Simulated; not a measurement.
# Cd2TeSe: band edges against volume, part 2 of 3

How does the volume move the gap of Cd2TeSe? The cell was relaxed beforehand at this level; its volume lies 3.0 % under that of the starting entry.

DFT PBEsol, scalar-relativistic, plane waves, PAW.

So far, gap on the ground-state mesh (eV): step 2 (tighter thresholds) 0.404; step 5 (effective masses, V/V0 1.06) 0.291.

## 6. Another volume, V/V0 1.03

The next volume of the series.

The cell differs from the one that the last finished run ended in (a 4.537 → 4.495 Å, b 4.537 → 4.495 Å, c 6.397 → 6.331 Å).

input.yaml

```yaml
crystal:
  lattice:
    - [4.4954114714, 0.0, 0.0]
    - [0.0, 4.4954114714, 0.0]
    - [0.0, 0.0, 6.3306381273]
  atoms:
    - { symbol: Cd, position: [0.5, 0.0, 0.7675690906] }
    - { symbol: Cd, position: [0.0, 0.5, 0.2324309094] }
    - { symbol: Te, position: [0.0, 0.0, 0.5] }
    - { symbol: Se, position: [0.5, 0.5, 0.0] }
kpoints:
  mp_grid: { grid: [8, 8, 6] }
hamiltonian:
  xc: pbesol
scf:
  occupations: { method: gaussian, width: 0.02 }
output:
  forces: true
  stress: true
  eigenvalues: true
relax:
  adjacent_minimum: "off"
  f_tol: 0.001
  max_steps: 60
  cell: { stress_tol: 0.02, fix: [volume] }
```

On the command line:

```sh
$ dft run input.yaml --threads 4 --pin off --max-ram 8192MiB --backend cpu --events-out ev --progress --plain --runs-dir out
```

Numbers of over 12 decimals in the logs are rounded to 6 here.

The log of the run:

```text
[...]
Crystal: 4 atoms, lattice volume = 127.934 Å³
Basis set: ecut = 420 eV, 2477 PW (Γ), exchange–correlation on 64×64×90 points (8 copies of the dense FFT grid, shifted against one another)
Bands: 44, of which v1, the nominal top of the filled ones, is band 36 counted from 1 (35 counted from 0)
Symmetry: 8 space group operations
[...]
k-points: 60 of 384 (time reversal used)
[...]
--- Relaxed structure (3 steps of the walk, 3 accepted, 1 SCFs on fresh bases) ---
[...]
cell:  # Å, volume = 127.9341 Å³
    - [4.494240, 0, -1.6265079010927087e-19]
    - [0, 4.494240, 0]
    - [-2.2905206783675067e-19, 0, 6.333940]
  atoms:
    - { symbol: Cd, position: [0.5, 0, 0.767226] }
    - { symbol: Cd, position: [0, 0.5, 0.232774] }
    - { symbol: Te, position: [0, 0, 0.500000] }
    - { symbol: Se, position: [0.5, 0.5, 0] }
[key lines of the parts left out:]
SCF converged after 6 iterations
Free energy (F): -28695.682507 eV
Fermi energy:    7.148277 eV
P = ⅓ Tr σ = -1.2727 GPa (-12.727 kbar)
```

The job ended after 29 s (4 threads of Arm Neoverse V2, shared host; peak memory 0.63 GiB).

Little changed from the start: no atom moved by 0.005 Å and no cell edge by 0.1 %.

## 7. Bands over the whole zone, V/V0 1.03

input.yaml

```yaml
crystal:
  lattice:
    - [4.4942397545, 0.0, 0.0]
    - [0.0, 4.4942397545, 0.0]
    - [0.0, 0.0, 6.3339395457]
  atoms:
    - { symbol: Cd, position: [0.5, 0.0, 0.7672261191] }
    - { symbol: Cd, position: [0.0, 0.5, 0.2327738809] }
    - { symbol: Te, position: [0.0, 0.0, 0.5] }
    - { symbol: Se, position: [0.5, 0.5, 0.0] }
kpoints:
  mp_grid: { grid: [8, 8, 6] }
  band_path:
    path:
      - [[0.0, 0.0, 0.0], [0.0, 0.5, 0.0], [0.5, 0.5, 0.0], [0.0, 0.0, 0.0], [0.0, 0.0, 0.5], [0.0, 0.5, 0.5], [0.5, 0.5, 0.5], [0.0, 0.0, 0.5]]
      - [[0.0, 0.5, 0.0], [0.0, 0.5, 0.5]]
      - [[0.5, 0.5, 0.0], [0.5, 0.5, 0.5]]
    npoints: 8
hamiltonian:
  xc: pbesol
scf:
  occupations: { method: gaussian, width: 0.01 }
  n_extra_bands: 10
output:
  eigenvalues: true
  boltztrap: { nscf_kmesh: [10, 10, 8] }
checkpoint:
  read: start.run
  write: ck
  compress: false
  write_wavefunctions: false
  write_every: 100000
```

The log of the run:

```text
[...]
Crystal: 4 atoms, lattice volume = 127.934 Å³
Basis set: ecut = 420 eV, 2477 PW (Γ)
Bands: 46, of which v1, the nominal top of the filled ones, is band 36 counted from 1 (35 counted from 0)
Symmetry: 8 space group operations
[...]
k-points: 60 of 384 (time reversal used)
[...]
--- Band table (eV; the first three rows and the last of 60) ---
  k-point 0: bands = [... 32 lower, 5.0737, 6.8995, 6.9745, 6.9745, 7.3212, 9.8124, 9.9909, 12.1080, ... 6 higher]
  k-point 1: bands = [... 32 lower, 5.1577, 6.0922, 6.8259, 6.8259, 8.1701, 9.8909, 10.0728, 11.7523, ... 6 higher]
  k-point 2: bands = [... 32 lower, 5.3779, 5.3779, 6.4864, 6.4864, 9.1481, 10.1264, 10.1975, 11.1180, ... 6 higher]
  k-point 59: bands = [... 32 lower, 4.7237, 4.7362, 4.7362, 4.8935, 11.2890, 11.2890, 11.5450, 11.9784, ... 6 higher]
[key lines of the parts left out:]
SCF converged after 3 iterations
Free energy (F): -28695.682520 eV
Fermi energy:    7.147986 eV
```

Wall time 22 s (4 threads); peak memory 0.65 GiB.

## 8. Effective masses, V/V0 1.03

input.yaml, the sections that differ from step 7:

```yaml
kpoints:
  mp_grid: { grid: [8, 8, 6] }
output:
  eigenvalues: true
  eigenstates:
    kpoints:
      - [0.0, 0.0, 0.0]
      - [0.005722244, 0.0, 0.0]
      - [0.0, 0.005722244, 0.0]
      - [0.0, 0.0, 0.008064622]
      - [0.004046237, 0.004046237, 0.0]
      - [0.004046237, -0.004046237, 0.0]
      - [0.004046237, 0.0, 0.005702549]
      - [0.004046237, 0.0, -0.005702549]
      [... 151 more points cut here ...]
# crystal, hamiltonian, scf, checkpoint: as in step 7
```

The log of the run:

```text
[...]
Crystal: 4 atoms, lattice volume = 127.934 Å³
Basis set: ecut = 420 eV, 2477 PW (Γ)
Bands: 46, of which v1, the nominal top of the filled ones, is band 36 counted from 1 (35 counted from 0)
Symmetry: 8 space group operations
[...]
k-points: 60 of 384 (time reversal used)
[...]
--- Band table (eV; the first three rows and the last of 60) ---
  k-point 0: bands = [... 32 lower, 5.0737, 6.8995, 6.9745, 6.9745, 7.3212, 9.8124, 9.9909, 12.1080, ... 6 higher]
  k-point 1: bands = [... 32 lower, 5.1577, 6.0922, 6.8259, 6.8259, 8.1701, 9.8909, 10.0728, 11.7523, ... 6 higher]
  k-point 2: bands = [... 32 lower, 5.3779, 5.3779, 6.4864, 6.4864, 9.1481, 10.1264, 10.1975, 11.1180, ... 6 higher]
  k-point 59: bands = [... 32 lower, 4.7237, 4.7362, 4.7362, 4.8935, 11.2890, 11.2890, 11.5450, 11.9784, ... 6 higher]
[key lines of the parts left out:]
SCF converged after 3 iterations
Free energy (F): -28695.682520 eV
Fermi energy:    7.147986 eV
```

The job ended after 25 s (4 threads; peak memory 0.75 GiB).

Principal masses from central differences at 0.008 and 0.03 1/Å; none where several bands meet, where no mass tensor could be fitted or where the gap at the point is too small for a parabola. Band extrema:

```csv
band,point,k1,k2,k3,valleys in the zone,degeneracy,E - E_VBM (eV),direct gap there (eV),m1 (m_e),m2 (m_e),m3 (m_e),DOS mass of one valley (m_e),conductivity mass (m_e),non-parabolicity (1/eV)
conduction,Γ,0,0,0,1,1,0.3467,0.3467,0.038,0.038,0.0419,0.0393,0.0392,2.5
valence,Γ,0,0,0,1,2,0,0.3467,-,-,-,-,-,-
valence,R,0,-0.5,-0.5,2,1,-0.4054,1.937,0.167,2.21,9.74,1.53,0.459,-
```

At V/V0 = 1.03 the gap is 0.35 eV, from Γ to Γ, against 0.29 eV (Γ to Γ) at 1.06.

## 9. Another volume, V/V0 0.97

The next volume of the series.

The cell differs from the one that the last finished run ended in (a 4.494 → 4.406 Å, b 4.494 → 4.406 Å, c 6.334 → 6.205 Å).

input.yaml

```yaml
crystal:
  lattice:
    - [4.4063699077, 0.0, 0.0]
    - [0.0, 4.4063699077, 0.0]
    - [0.0, 0.0, 6.2052458418]
  atoms:
    - { symbol: Cd, position: [0.5, 0.0, 0.7675690906] }
    - { symbol: Cd, position: [0.0, 0.5, 0.2324309094] }
    - { symbol: Te, position: [0.0, 0.0, 0.5] }
    - { symbol: Se, position: [0.5, 0.5, 0.0] }
kpoints:
  mp_grid: { grid: [8, 8, 6] }
hamiltonian:
  xc: pbesol
scf:
  occupations: { method: gaussian, width: 0.02 }
output:
  forces: true
  stress: true
  eigenvalues: true
relax:
  adjacent_minimum: "off"
  f_tol: 0.001
  max_steps: 60
  cell: { stress_tol: 0.02, fix: [volume] }
```

The log of the run:

```text
[...]
Crystal: 4 atoms, lattice volume = 120.482 Å³
Basis set: ecut = 420 eV, 2397 PW (Γ), exchange–correlation on 60×60×90 points (8 copies of the dense FFT grid, shifted against one another)
Bands: 44, of which v1, the nominal top of the filled ones, is band 36 counted from 1 (35 counted from 0)
Symmetry: 8 space group operations
[...]
k-points: 60 of 384 (time reversal used)
[...]
--- Relaxed structure (3 steps of the walk, 3 accepted, 1 SCFs on fresh bases) ---
[...]
cell:  # Å, volume = 120.4816 Å³
    - [4.406780, 0.0, 0]
    - [0.0, 4.406780, 0.0]
    - [0, 0.0, 6.204091]
  atoms:
    - { symbol: Cd, position: [0.5, 0.0, 0.767943] }
    - { symbol: Cd, position: [0, 0.5, 0.232057] }
    - { symbol: Te, position: [0, 0.0, 0.5] }
    - { symbol: Se, position: [0.5, 0.5, 0] }
[key lines of the parts left out:]
SCF converged after 6 iterations
Free energy (F): -28695.680709 eV
Fermi energy:    8.065427 eV
P = ⅓ Tr σ = 1.5087 GPa (15.087 kbar)
```

Elapsed: 28 s, on 4 threads; peak memory 0.61 GiB; 1.8 min of CPU time.

Little changed from the start: no atom moved by 0.005 Å and no cell edge by 0.1 %.

## 10. Band mesh and path, V/V0 0.97

input.yaml

```yaml
crystal:
  lattice:
    - [4.4067799606, 0.0, 0.0]
    - [0.0, 4.4067799606, 0.0]
    - [0.0, 0.0, 6.2040910935]
  atoms:
    - { symbol: Cd, position: [0.5, 0.0, 0.7679433877] }
    - { symbol: Cd, position: [0.0, 0.5, 0.2320566123] }
    - { symbol: Te, position: [0.0, 0.0, 0.5] }
    - { symbol: Se, position: [0.5, 0.5, 0.0] }
kpoints:
  mp_grid: { grid: [8, 8, 6] }
  band_path:
    path:
      - [[0.0, 0.0, 0.0], [0.0, 0.5, 0.0], [0.5, 0.5, 0.0], [0.0, 0.0, 0.0], [0.0, 0.0, 0.5], [0.0, 0.5, 0.5], [0.5, 0.5, 0.5], [0.0, 0.0, 0.5]]
      - [[0.0, 0.5, 0.0], [0.0, 0.5, 0.5]]
      - [[0.5, 0.5, 0.0], [0.5, 0.5, 0.5]]
    npoints: 8
hamiltonian:
  xc: pbesol
scf:
  occupations: { method: gaussian, width: 0.01 }
  n_extra_bands: 10
output:
  eigenvalues: true
  boltztrap: { nscf_kmesh: [10, 10, 8] }
checkpoint:
  read: start.run
  write: ck
  compress: false
  write_wavefunctions: false
  write_every: 100000
```

The log of the run:

```text
[...]
Crystal: 4 atoms, lattice volume = 120.482 Å³
Basis set: ecut = 420 eV, 2397 PW (Γ)
Bands: 46, of which v1, the nominal top of the filled ones, is band 36 counted from 1 (35 counted from 0)
Symmetry: 8 space group operations
[...]
k-points: 60 of 384 (time reversal used)
[...]
--- Band table (eV; the first three rows and the last of 60) ---
  k-point 0: bands = [... 32 lower, 5.7162, 7.7566, 7.8345, 7.8345, 8.2958, 10.5706, 10.8566, 12.9487, ... 6 higher]
  k-point 1: bands = [... 32 lower, 5.8094, 6.9481, 7.6650, 7.6650, 9.1382, 10.6637, 10.9527, 12.5787, ... 6 higher]
  k-point 2: bands = [... 32 lower, 6.0538, 6.0538, 7.2815, 7.2815, 10.1218, 10.9601, 11.1140, 11.9199, ... 6 higher]
  k-point 59: bands = [... 32 lower, 5.3077, 5.3655, 5.3655, 5.5036, 12.3644, 12.3644, 12.3732, 12.8522, ... 6 higher]
[key lines of the parts left out:]
SCF converged after 3 iterations
Free energy (F): -28695.680721 eV
Fermi energy:    8.065208 eV
```

It took 21 s on 4 threads; peak memory 0.63 GiB.

The electronic bands at the labelled points (eV, zero at the Fermi level of the run; v1 is the highest filled band, c1 the lowest empty one):

```csv
point,v4,v3,v2,v1,c1,c2,c3,c4
Γ,-2.35,-0.31,-0.23,-0.23,0.23,2.50,2.79,4.88
X,-2.53,-2.50,-1.54,-0.74,2.82,3.45,4.67,4.98
M,-2.47,-2.25,-2.25,-2.04,2.28,2.46,2.82,2.82
Γ,-2.35,-0.31,-0.23,-0.23,0.23,2.50,2.79,4.88
Z,-1.82,-1.82,-1.04,-1.04,2.70,2.90,3.26,3.43
R,-1.52,-1.15,-1.06,-0.69,1.32,2.15,5.29,5.42
A,-2.76,-2.70,-2.70,-2.56,4.30,4.30,4.31,4.79
Z,-1.82,-1.82,-1.04,-1.04,2.70,2.90,3.26,3.43
jump to X,-2.53,-2.50,-1.54,-0.74,2.82,3.45,4.67,4.98
R,-1.52,-1.15,-1.06,-0.69,1.32,2.15,5.29,5.42
jump to M,-2.47,-2.25,-2.25,-2.04,2.28,2.46,2.82,2.82
A,-2.76,-2.70,-2.70,-2.56,4.30,4.30,4.31,4.79
```

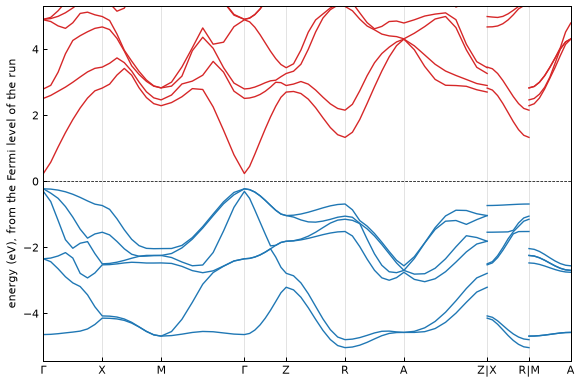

Electronic bands along the path; lines of filled and empty bands in two colours.

On this path the gap is direct, 0.46 eV, with the valence top at Γ and the conduction bottom at Γ.

## 11. Effective masses, V/V0 0.97

input.yaml, the sections that differ from step 10:

```yaml
kpoints:
  mp_grid: { grid: [8, 8, 6] }
output:
  eigenvalues: true
  eigenstates:
    kpoints:
      - [0.0, 0.0, 0.0]
      - [0.005610887, 0.0, 0.0]
      - [0.0, 0.005610887, 0.0]
      - [0.0, 0.0, 0.007899294]
      - [0.003967496, 0.003967496, 0.0]
      - [0.003967496, -0.003967496, 0.0]
      - [0.003967496, 0.0, 0.005585644]
      - [0.003967496, 0.0, -0.005585644]
      [... 151 more points cut here ...]
# crystal, hamiltonian, scf, checkpoint: as in step 10
```

The log of the run:

```text
[...]
Crystal: 4 atoms, lattice volume = 120.482 Å³
Basis set: ecut = 420 eV, 2397 PW (Γ)
Bands: 46, of which v1, the nominal top of the filled ones, is band 36 counted from 1 (35 counted from 0)
Symmetry: 8 space group operations
[...]
k-points: 60 of 384 (time reversal used)
[...]
--- Band table (eV; the first three rows and the last of 60) ---
  k-point 0: bands = [... 32 lower, 5.7162, 7.7566, 7.8345, 7.8345, 8.2958, 10.5706, 10.8566, 12.9487, ... 6 higher]
  k-point 1: bands = [... 32 lower, 5.8094, 6.9481, 7.6650, 7.6650, 9.1382, 10.6637, 10.9527, 12.5787, ... 6 higher]
  k-point 2: bands = [... 32 lower, 6.0538, 6.0538, 7.2815, 7.2815, 10.1218, 10.9601, 11.1140, 11.9199, ... 6 higher]
  k-point 59: bands = [... 32 lower, 5.3077, 5.3655, 5.3655, 5.5036, 12.3644, 12.3644, 12.3732, 12.8522, ... 6 higher]
[key lines of the parts left out:]
SCF converged after 3 iterations
Free energy (F): -28695.680721 eV
Fermi energy:    8.065208 eV
```

The job ended after 23 s (4 threads; peak memory 0.73 GiB; 91 s of CPU time).

Principal masses from central differences at 0.008 and 0.03 1/Å; none where several bands meet, where no mass tensor could be fitted or where the gap at the point is too small for a parabola. Band extrema:

```csv
band,point,k1,k2,k3,valleys in the zone,degeneracy,E - E_VBM (eV),direct gap there (eV),m1 (m_e),m2 (m_e),m3 (m_e),DOS mass of one valley (m_e),conductivity mass (m_e),non-parabolicity (1/eV)
conduction,Γ,0,0,0,1,1,0.4613,0.4613,0.0485,0.0485,0.051,0.0493,0.0493,2
valence,Γ,0,0,0,1,2,0,0.4613,-,-,-,-,-,-
valence,R,0,-0.5,-0.5,2,1,-0.4608,2.017,0.16,2.04,8.75,1.42,0.439,-
```

At V/V0 = 0.97 the gap is 0.46 eV, from Γ to Γ, against 0.35 eV (Γ to Γ) at 1.03.

## 12. Another volume, V/V0 0.94

The next volume of the series.

The cell differs from the one that the last finished run ended in (a 4.407 → 4.360 Å, b 4.407 → 4.360 Å, c 6.204 → 6.141 Å).

input.yaml

```yaml
crystal:
  lattice:
    - [4.360466883, 0.0, 0.0]
    - [0.0, 4.360466883, 0.0]
    - [0.0, 0.0, 6.1406031634]
  atoms:
    - { symbol: Cd, position: [0.5, 0.0, 0.7675690906] }
    - { symbol: Cd, position: [0.0, 0.5, 0.2324309094] }
    - { symbol: Te, position: [0.0, 0.0, 0.5] }
    - { symbol: Se, position: [0.5, 0.5, 0.0] }
kpoints:
  mp_grid: { grid: [8, 8, 6] }
hamiltonian:
  xc: pbesol
scf:
  occupations: { method: gaussian, width: 0.02 }
output:
  forces: true
  stress: true
  eigenvalues: true
  write_density: true
  write_potential: true
  elf: true
  volumetric_format: npy
relax:
  adjacent_minimum: "off"
  f_tol: 0.001
  max_steps: 60
  cell: { stress_tol: 0.02, fix: [volume] }
```

The log of the run:

```text
[...]
Crystal: 4 atoms, lattice volume = 116.755 Å³
Basis set: ecut = 420 eV, 2301 PW (Γ), exchange–correlation on 60×60×90 points (8 copies of the dense FFT grid, shifted against one another)
Bands: 44, of which v1, the nominal top of the filled ones, is band 36 counted from 1 (35 counted from 0)
Symmetry: 8 space group operations
[...]
k-points: 60 of 384 (time reversal used)
[...]
--- Relaxed structure (3 steps of the walk, 3 accepted, 1 SCFs on fresh bases) ---
[...]
cell:  # Å, volume = 116.7554 Å³
    - [4.361846, 0.0, 0]
    - [0.0, 4.361846, 0.0]
    - [0, 0.0, 6.136721]
  atoms:
    - { symbol: Cd, position: [0.500000, 0.0, 0.768319] }
    - { symbol: Cd, position: [0, 0.500000, 0.231681] }
    - { symbol: Te, position: [0, 0.0, 0.500000] }
    - { symbol: Se, position: [0.500000, 0.500000, 0] }
[key lines of the parts left out:]
SCF converged after 6 iterations
Free energy (F): -28695.625342 eV
Fermi energy:    8.569194 eV
P = ⅓ Tr σ = 3.3031 GPa (33.031 kbar)
```

It took 29 s on 4 threads; peak memory 0.6 GiB; 1.9 min of CPU time.

Little changed from the start: no atom moved by 0.005 Å and no cell edge by 0.1 %.

## 13. Bands over the whole zone, V/V0 0.94

input.yaml

```yaml
crystal:
  lattice:
    - [4.3618457573, 0.0, 0.0]
    - [0.0, 4.3618457573, 0.0]
    - [0.0, 0.0, 6.1367214206]
  atoms:
    - { symbol: Cd, position: [0.5, 0.0, 0.7683186339] }
    - { symbol: Cd, position: [0.0, 0.5, 0.2316813661] }
    - { symbol: Te, position: [0.0, 0.0, 0.5] }
    - { symbol: Se, position: [0.5, 0.5, 0.0] }
kpoints:
  mp_grid: { grid: [8, 8, 6] }
  band_path:
    path:
      - [[0.0, 0.0, 0.0], [0.0, 0.5, 0.0], [0.5, 0.5, 0.0], [0.0, 0.0, 0.0], [0.0, 0.0, 0.5], [0.0, 0.5, 0.5], [0.5, 0.5, 0.5], [0.0, 0.0, 0.5]]
      - [[0.0, 0.5, 0.0], [0.0, 0.5, 0.5]]
      - [[0.5, 0.5, 0.0], [0.5, 0.5, 0.5]]
    npoints: 8
hamiltonian:
  xc: pbesol
scf:
  occupations: { method: gaussian, width: 0.01 }
  n_extra_bands: 10
output:
  eigenvalues: true
  boltztrap: { nscf_kmesh: [10, 10, 8] }
checkpoint:
  read: start.run
  write: ck
  compress: false
  write_wavefunctions: false
  write_every: 100000
```

The log of the run:

```text
[...]
Crystal: 4 atoms, lattice volume = 116.755 Å³
Basis set: ecut = 420 eV, 2301 PW (Γ)
Bands: 46, of which v1, the nominal top of the filled ones, is band 36 counted from 1 (35 counted from 0)
Symmetry: 8 space group operations
[...]
k-points: 60 of 384 (time reversal used)
[...]
--- Band table (eV; the first three rows and the last of 60) ---
  k-point 0: bands = [... 32 lower, 6.0698, 8.2309, 8.3095, 8.3095, 8.8284, 10.9905, 11.3239, 13.4087, ... 6 higher]
  k-point 1: bands = [... 32 lower, 6.1682, 7.4212, 8.1278, 8.1278, 9.6658, 11.0922, 11.4283, 13.0310, ... 6 higher]
  k-point 2: bands = [... 32 lower, 6.4265, 6.4428, 7.7191, 7.7191, 10.6388, 11.4200, 11.6198, 12.3599, ... 6 higher]
  k-point 59: bands = [... 32 lower, 5.6283, 5.7130, 5.7130, 5.8372, 12.8276, 12.9490, 12.9490, 13.3340, ... 6 higher]
[key lines of the parts left out:]
SCF converged after 3 iterations
Free energy (F): -28695.625353 eV
Fermi energy:    8.568999 eV
```

The job ended after 21 s (4 threads; peak memory 0.62 GiB).

## 14. Effective masses, V/V0 0.94

input.yaml, the sections that differ from step 13:

```yaml
kpoints:
  mp_grid: { grid: [8, 8, 6] }
output:
  eigenvalues: true
  eigenstates:
    kpoints:
      - [0.0, 0.0, 0.0]
      - [0.005553675, 0.0, 0.0]
      - [0.0, 0.005553675, 0.0]
      - [0.0, 0.0, 0.007813516]
      - [0.003927041, 0.003927041, 0.0]
      - [0.003927041, -0.003927041, 0.0]
      - [0.003927041, 0.0, 0.00552499]
      - [0.003927041, 0.0, -0.00552499]
      [... 151 more points cut here ...]
# crystal, hamiltonian, scf, checkpoint: as in step 13
```

The log of the run:

```text
[...]
Crystal: 4 atoms, lattice volume = 116.755 Å³
Basis set: ecut = 420 eV, 2301 PW (Γ)
Bands: 46, of which v1, the nominal top of the filled ones, is band 36 counted from 1 (35 counted from 0)
Symmetry: 8 space group operations
[...]
k-points: 60 of 384 (time reversal used)
[...]
--- Band table (eV; the first three rows and the last of 60) ---
  k-point 0: bands = [... 32 lower, 6.0698, 8.2309, 8.3095, 8.3095, 8.8284, 10.9905, 11.3239, 13.4087, ... 6 higher]
  k-point 1: bands = [... 32 lower, 6.1682, 7.4212, 8.1278, 8.1278, 9.6658, 11.0922, 11.4283, 13.0310, ... 6 higher]
  k-point 2: bands = [... 32 lower, 6.4265, 6.4428, 7.7191, 7.7191, 10.6388, 11.4200, 11.6198, 12.3599, ... 6 higher]
  k-point 59: bands = [... 32 lower, 5.6283, 5.7130, 5.7130, 5.8372, 12.8276, 12.9490, 12.9490, 13.3340, ... 6 higher]
[key lines of the parts left out:]
SCF converged after 3 iterations
Free energy (F): -28695.625353 eV
Fermi energy:    8.568999 eV
```

Elapsed: 23 s, on 4 threads; peak memory 0.71 GiB; 91 s of CPU time.

Principal masses from central differences at 0.008 and 0.03 1/Å; none where several bands meet, where no mass tensor could be fitted or where the gap at the point is too small for a parabola. Band extrema:

```csv
band,point,k1,k2,k3,valleys in the zone,degeneracy,E - E_VBM (eV),direct gap there (eV),m1 (m_e),m2 (m_e),m3 (m_e),DOS mass of one valley (m_e),conductivity mass (m_e),non-parabolicity (1/eV)
conduction,Γ,0,0,0,1,1,0.519,0.519,0.0538,0.0538,0.0554,0.0544,0.0544,1.8
valence,Γ,0,0,0,1,2,0,0.519,-,-,-,-,-,-
valence,R,0,-0.5,-0.5,2,1,-0.4934,2.06,0.157,1.95,8.31,1.37,0.429,-
```

At V/V0 = 0.94 the gap is 0.52 eV, from Γ to Γ, against 0.46 eV (Γ to Γ) at 0.97.

[end of part 2 of 3]

[Launcher and loader lines and one remark on files are left out of these logs.]

[Logs are printed without paths, hosts, clocks, repeated set-up lines and the standing remarks that a program may print on its own settings, such as how far it seeks lower states.]

[Hosts, paths, dates, database ids (printed as entryN), source tags and the programs' standing remarks are cut or masked in the printed files.]
